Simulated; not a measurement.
## C2H3F3Ge: geometry relaxation (part 1 of 2)

- system: C2H3F3Ge, SMILES C=[CH][Ge]([F])([F])[F]
- method: RKS PBE-D4/def2-SVP

The geometry: force-field start. Figures and captions count atoms from 1; the log counts them from 0 in places.

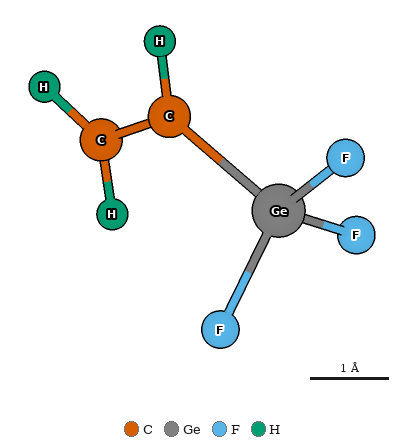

The input geometry (ball-and-stick view, seen at a tilt). Sticks mark near contacts. Bond lengths as drawn: C–C 1.38 Å, C–Ge 1.94 Å, C–H 1.04 to 1.13 Å and F–Ge 1.67 to 1.78 Å.

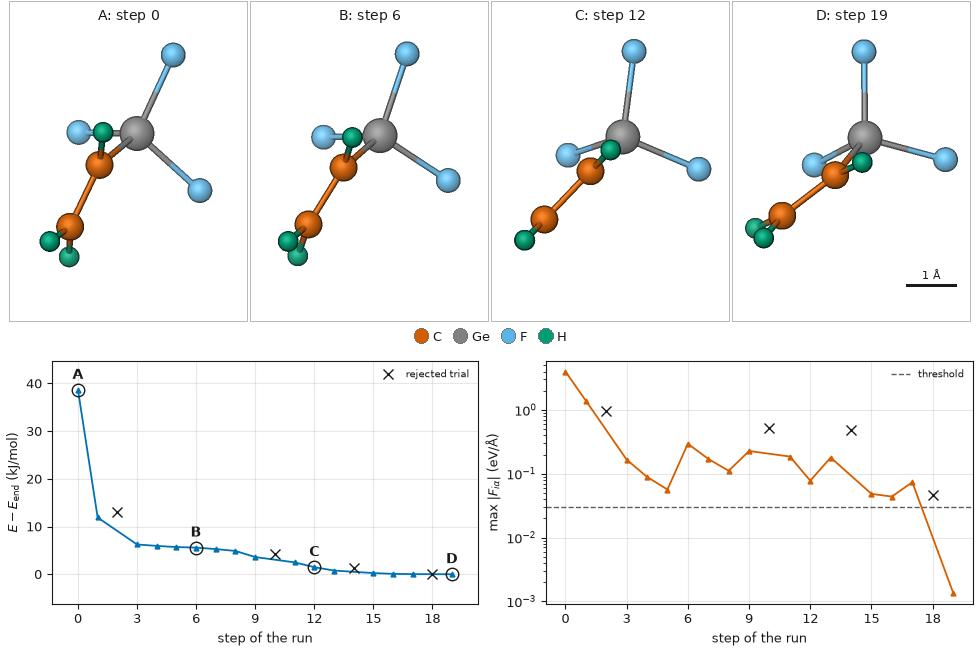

Frames of the relaxation (ball-and-stick view, seen at a tilt) above the curves, on which the letters mark them (the first geometry is step 0 here and step 1 in the log).

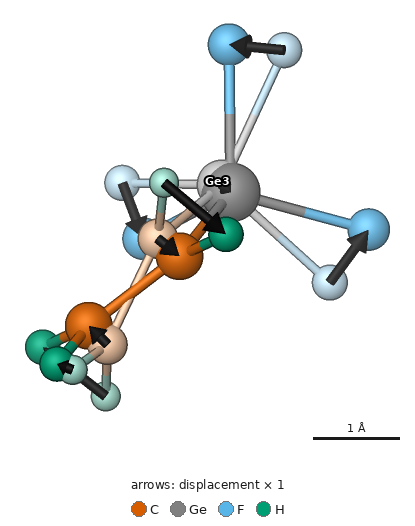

Start (faint) and end (solid) with the displacements as black arrows, at true length (ball-and-stick view, seen at a tilt). The two geometries are laid on each other by the best rigid fit. H9 moves most after the best rigid fit: 0.95 Å. Largest moves by element: H 0.95 Å, F 0.79 Å, C 0.34 Å, Ge 0.16 Å. Among the contacts that change: Ge3–F4 1.671 → 1.741 Å, C1–H7 1.042 → 1.103 Å, Ge3–F5 1.784 → 1.739 Å, C1–C2 1.385 → 1.345 Å. Among the angles that change: H7–C1–H8 124.1° → 117.0°, C2–Ge3–F5 108.1° → 114.6°, F4–Ge3–F6 112.5° → 106.3°. After 19 geometry steps the energy has fallen by 38.6 kJ/mol. The largest force component goes from 4 to 0.0014 eV/Å. The line search rejected the trial steps at points 2, 10, 14, 18 (counted from 0) and went back. (Atoms are counted from 1 in the order of the input.)

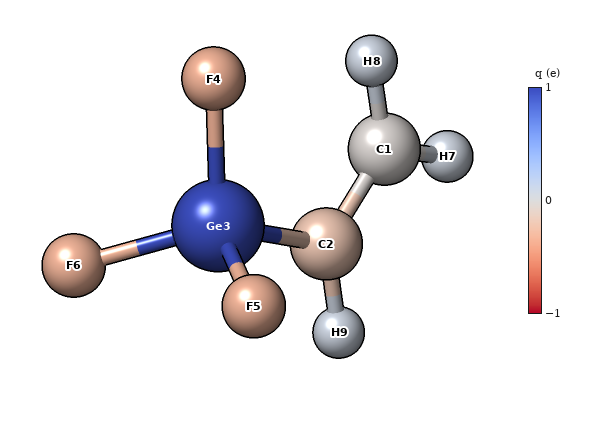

Mulliken charges, as the colour of each atom (ball-and-stick view, seen at a tilt; atoms are numbered from 1 in the order of the input; Mulliken charges depend strongly on the basis). By element: C −0.20 to −0.02, Ge +0.98, F −0.33 to −0.32 and H +0.07 to +0.08 e.

The input that produced these results follows, with the program's output.

### The input
```yaml
crystal:
  periodic: [false, false, false]
  atoms:
    - {symbol: C, position_ang: [0.565700, -1.499600, 0.353600]}
    - {symbol: C, position_ang: [0.054100, -0.274200, 0.745400]}
    - {symbol: Ge, position_ang: [-0.427800, 1.096800, -0.543100]}
    - {symbol: F, position_ang: [-1.584800, 0.515300, -1.599300]}
    - {symbol: F, position_ang: [1.027700, 1.498700, -1.493700]}
    - {symbol: F, position_ang: [-0.965300, 2.538100, 0.319000]}
    - {symbol: H, position_ang: [0.796200, -2.215700, 1.074700]}
    - {symbol: H, position_ang: [0.683200, -1.652900, -0.721100]}
    - {symbol: H, position_ang: [-0.060600, -0.052800, 1.847600]}
basis:
  gaussian: {orbitals: def2-SVP}
hamiltonian: {xc: pbe, dispersion: d4}
relax: {f_tol: 0.03, max_steps: 200}
```

Command:
```bash
dft run in.yaml --threads 4 --pin off --events-out ev --progress --plain --max-ram 10444MiB
```

### Log
```
Functional definition: PBE
  name "PBE"
  cite "Perdew, Burke & Ernzerhof, Phys. Rev. Lett. 77, 3865 (1996) doi:10.1103/PhysRevLett.77.3865"
  parent pbe
  parameter kappa = 0.804
  parameter beta = 0.06672455060314922
  exchange = pbe_x(kappa = kappa, mu = beta*pi^2/3)
  correlation = pbe_c(beta = beta)
1285 factors; their error is unknown
mean field evaluation 1: about -66749.6560 eV, gradient 7.2e1 eV
mean field evaluation 2: about -66727.0273 eV, gradient 1.3e2 eV
mean field evaluation 4: about -66759.4121 eV, gradient 1.1e1 eV
mean field evaluation 8: about -66759.7016 eV, gradient 1.1e-1 eV
mean field evaluation 16: about -66759.6218 eV, gradient 2.2e-3 eV
mean field -66759.62177281 eV, -2453.3708488537 hartree, gradient 3.6e-5 eV, S^2 0.000000; 0 other end points of the search recorded, 0 dependent functions left out
the calculation of the forces begins
reference -66759.62180610 eV, -2453.3708500771 hartree; 37, 37 occupied and 80, 80 virtual orbitals, 1285 factors
relax step   1: F+E_penalty+E_count = -66759.80965400 eV  Δ(F+E_penalty+E_count) = +0.000e0 eV  max|allowed force component| = 3.994e0 eV/Å  Δτ_max = 0.0000 Å  (29 SCF iters, accepted)
these checks for a lower state are left out or cut short: starts, cluster_reference, orbital_swaps, neighbouring_geometries, increment
1285 factors; their error is unknown
mean field -66759.89997985 eV, -2453.3810727741 hartree, gradient 1.4e-5 eV, S^2 0.000000; 0 other end points of the search recorded, 0 dependent functions left out
[... from here on the field's lines of each further geometry are left out, up to the last ...]
relax step   2: F+E_penalty+E_count = -66760.08675758 eV  Δ(F+E_penalty+E_count) = -2.771e-1 eV  max|allowed force component| = 1.399e0 eV/Å  Δτ_max = 0.1150 Å  (32 SCF iters, accepted)
relax step   3: F+E_penalty+E_count = -66760.07391766 eV  Δ(F+E_penalty+E_count) = +1.284e-2 eV  max|allowed force component| = 9.699e-1 eV/Å  Δτ_max = 0.1464 Å  (30 SCF iters, rejected (line search))
relax step   4: F+E_penalty+E_count = -66760.14544485 eV  Δ(F+E_penalty+E_count) = -5.869e-2 eV  max|allowed force component| = 1.665e-1 eV/Å  Δτ_max = 0.0732 Å  (31 SCF iters, accepted)
relax step   5: F+E_penalty+E_count = -66760.14854035 eV  Δ(F+E_penalty+E_count) = -3.095e-3 eV  max|allowed force component| = 8.942e-2 eV/Å  Δτ_max = 0.0267 Å  (32 SCF iters, accepted)
relax step   6: F+E_penalty+E_count = -66760.15105745 eV  Δ(F+E_penalty+E_count) = -2.517e-3 eV  max|allowed force component| = 5.664e-2 eV/Å  Δτ_max = 0.0528 Å  (30 SCF iters, accepted)
relax step   7: F+E_penalty+E_count = -66760.15230570 eV  Δ(F+E_penalty+E_count) = -1.248e-3 eV  max|allowed force component| = 2.956e-1 eV/Å  Δτ_max = 0.1261 Å  (30 SCF iters, accepted)
relax step   8: F+E_penalty+E_count = -66760.15542405 eV  Δ(F+E_penalty+E_count) = -3.118e-3 eV  max|allowed force component| = 1.710e-1 eV/Å  Δτ_max = 0.0243 Å  (31 SCF iters, accepted)
relax step   9: F+E_penalty+E_count = -66760.15955434 eV  Δ(F+E_penalty+E_count) = -4.130e-3 eV  max|allowed force component| = 1.113e-1 eV/Å  Δτ_max = 0.0425 Å  (30 SCF iters, accepted)
relax step  10: F+E_penalty+E_count = -66760.17273718 eV  Δ(F+E_penalty+E_count) = -1.318e-2 eV  max|allowed force component| = 2.272e-1 eV/Å  Δτ_max = 0.1950 Å  (35 SCF iters, accepted)
relax step  11: F+E_penalty+E_count = -66760.16519083 eV  Δ(F+E_penalty+E_count) = +7.546e-3 eV  max|allowed force component| = 5.270e-1 eV/Å  Δτ_max = 0.1928 Å  (37 SCF iters, rejected (line search))
relax step  12: F+E_penalty+E_count = -66760.18432183 eV  Δ(F+E_penalty+E_count) = -1.158e-2 eV  max|allowed force component| = 1.862e-1 eV/Å  Δτ_max = 0.0951 Å  (29 SCF iters, accepted)
relax step  13: F+E_penalty+E_count = -66760.19474568 eV  Δ(F+E_penalty+E_count) = -1.042e-2 eV  max|allowed force component| = 7.794e-2 eV/Å  Δτ_max = 0.0998 Å  (28 SCF iters, accepted)
relax step  14: F+E_penalty+E_count = -66760.20210278 eV  Δ(F+E_penalty+E_count) = -7.357e-3 eV  max|allowed force component| = 1.794e-1 eV/Å  Δτ_max = 0.1465 Å  (29 SCF iters, accepted)
relax step  15: F+E_penalty+E_count = -66760.19615849 eV  Δ(F+E_penalty+E_count) = +5.944e-3 eV  max|allowed force component| = 4.935e-1 eV/Å  Δτ_max = 0.1061 Å  (28 SCF iters, rejected (line search))
relax step  16: F+E_penalty+E_count = -66760.20760132 eV  Δ(F+E_penalty+E_count) = -5.499e-3 eV  max|allowed force component| = 4.840e-2 eV/Å  Δτ_max = 0.0530 Å  (30 SCF iters, accepted)
relax step  17: F+E_penalty+E_count = -66760.20928739 eV  Δ(F+E_penalty+E_count) = -1.686e-3 eV  max|allowed force component| = 4.389e-2 eV/Å  Δτ_max = 0.0583 Å  (30 SCF iters, accepted)
relax step  18: F+E_penalty+E_count = -66760.20993171 eV  Δ(F+E_penalty+E_count) = -6.443e-4 eV  max|allowed force component| = 7.379e-2 eV/Å  Δτ_max = 0.0563 Å  (30 SCF iters, accepted)
relax step  19: F+E_penalty+E_count = -66760.20981842 eV  Δ(F+E_penalty+E_count) = +1.133e-4 eV  max|allowed force component| = 4.571e-2 eV/Å  Δτ_max = 0.0290 Å  (31 SCF iters, rejected (line search))
the calculation of the forces begins
reference -66760.02212977 eV, -2453.3855617007 hartree; 37, 37 occupied and 80, 80 virtual orbitals, 1285 factors
relax step  20: F+E_penalty+E_count = -66760.21013660 eV  Δ(F+E_penalty+E_count) = -2.049e-4 eV  max|allowed force component| = 1.371e-3 eV/Å  Δτ_max = 0.0062 Å  (32 SCF iters, accepted)
1285 factors; their error is unknown
mean field evaluation 160: about -66759.8796 eV, gradient 9.7e0 eV
mean field -66760.02209627 eV, -2453.3855604698 hartree, gradient 1.6e-5 eV, S^2 0.000000; 1 other end points of the search recorded, 0 dependent functions left out
the calculation of the forces begins
reference -66760.02212977 eV, -2453.3855617007 hartree; 37, 37 occupied and 80, 80 virtual orbitals, 1285 factors
Total energy: -66760.21017010 eV, -2453.3924720554 hartree
Atom 0 at     0.265572    -1.523588     0.411848 Å, force     0.000463    -0.000629     0.001213 eV/Å
Atom 1 at     0.375985    -0.220019     0.724786 Å, force     0.000446     0.000763    -0.000162 eV/Å
Atom 2 at    -0.277147     1.101279    -0.506762 Å, force    -0.000620     0.000686    -0.000647 eV/Å
Atom 3 at    -0.953320     0.316304    -1.906520 Å, force     0.000010     0.000593    -0.000346 eV/Å
Atom 4 at     0.934849     2.197618    -1.100104 Å, force    -0.000105     0.000341     0.000363 eV/Å
Atom 5 at    -1.527746     2.127384     0.130371 Å, force    -0.000159    -0.000250    -0.000329 eV/Å
Atom 6 at     0.630231    -2.309538     1.094885 Å, force    -0.000561     0.000466    -0.000071 eV/Å
Atom 7 at    -0.191367    -1.855958    -0.534700 Å, force    -0.000415    -0.001371    -0.000521 eV/Å
Atom 8 at     0.831343     0.120217     1.669297 Å, force     0.000941    -0.000598     0.000500 eV/Å
Dipole moment:     0.240758    -0.579317     0.447862 e Å
```

### Trajectory as extended XYZ (Å, eV, eV/Å), 20 frames, from step=1 to step=20
```
9
Properties=species:S:1:pos:R:3:forces:R:3 step=1 energy=-66759.80965
C     0.5657   -1.4996    0.3536   -1.5991   3.9943  -0.9591
C     0.0541   -0.2742    0.7454    0.6201  -1.4013   0.4497
Ge   -0.4278    1.0968   -0.5431    2.7345   0.6740   1.9621
F    -1.5848    0.5153   -1.5993   -1.6023  -0.4023  -1.5656
F     1.0277    1.4987   -1.4937   -1.0952  -0.0276   0.3929
F    -0.9653    2.5381    0.3190    0.0912  -0.4663  -0.6293
H     0.7962   -2.2157    1.0747    0.6660  -1.7715   1.3965
H     0.6832   -1.6529   -0.7211    0.2139  -0.5599  -0.2200
H    -0.0606   -0.0528    1.8476   -0.0293  -0.0393  -0.8273
9
Properties=species:S:1:pos:R:3:forces:R:3 step=2 energy=-66760.08676
C     0.5377   -1.5094    0.3679   -0.2732   1.3990  -0.1533
C     0.0681   -0.2988    0.7622    0.0348  -0.5137   0.1458
Ge   -0.3903    1.0737   -0.5152    1.1877   0.6845   0.5007
F    -1.5821    0.5832   -1.6354   -0.6887  -0.2073  -0.6150
F     0.9671    1.5922   -1.5223   -0.5658  -0.2558   0.4213
F    -0.9464    2.5332    0.2759    0.0387  -0.3247  -0.1850
H     0.8549   -2.2334    1.1156    0.0442  -0.5298   0.1578
H     0.6620   -1.7103   -0.7062    0.1265  -0.3434   0.0052
H    -0.0826   -0.0767    1.8405    0.0959   0.0913  -0.2775
9
Properties=species:S:1:pos:R:3:forces:R:3 step=3 energy=-66760.07392 accepted=F
C     0.6163   -1.4682    0.3702   -0.8018  -0.9699   0.4335
C     0.0875   -0.2951    0.7586    0.3634   0.1995   0.0215
Ge   -0.3898    1.0706   -0.5057    0.2220   0.3002  -0.1869
F    -1.6034    0.6065   -1.6612   -0.0309  -0.0594   0.0632
F     0.9336    1.6119   -1.5050   -0.0573  -0.0917   0.0717
F    -0.9760    2.5116    0.2712   -0.0514  -0.0662   0.0412
H     0.7272   -2.3039    1.1280    0.3679   0.7160  -0.6222
H     0.7056   -1.7444   -0.6975    0.1850   0.0084   0.1452
H    -0.0127   -0.0354    1.8246   -0.1969  -0.0369   0.0328
9
Properties=species:S:1:pos:R:3:forces:R:3 step=4 energy=-66760.14545
C     0.5401   -1.4764    0.3620    0.0263  -0.0464   0.1193
C     0.0840   -0.2845    0.7846   -0.0319   0.1065  -0.1665
Ge   -0.3707    1.0741   -0.5024    0.0230  -0.0435   0.1103
F    -1.5804    0.5672   -1.6404   -0.0573  -0.0126  -0.0621
F     0.9666    1.5749   -1.4923    0.0364   0.0244  -0.0310
F    -0.9793    2.5091    0.2613   -0.0292   0.0722   0.0181
H     0.8163   -2.2760    1.0704   -0.0167   0.0058   0.0273
H     0.6642   -1.7133   -0.7071    0.0035  -0.0078  -0.0190
H    -0.0524   -0.0213    1.8470    0.0460  -0.0986   0.0034
```

Cost: a run of the calculation behind this (9 atoms in its input) took 17 s of wall time on 4 threads of Intel Xeon Platinum 8488C. The host was shared, and the program was a development build.
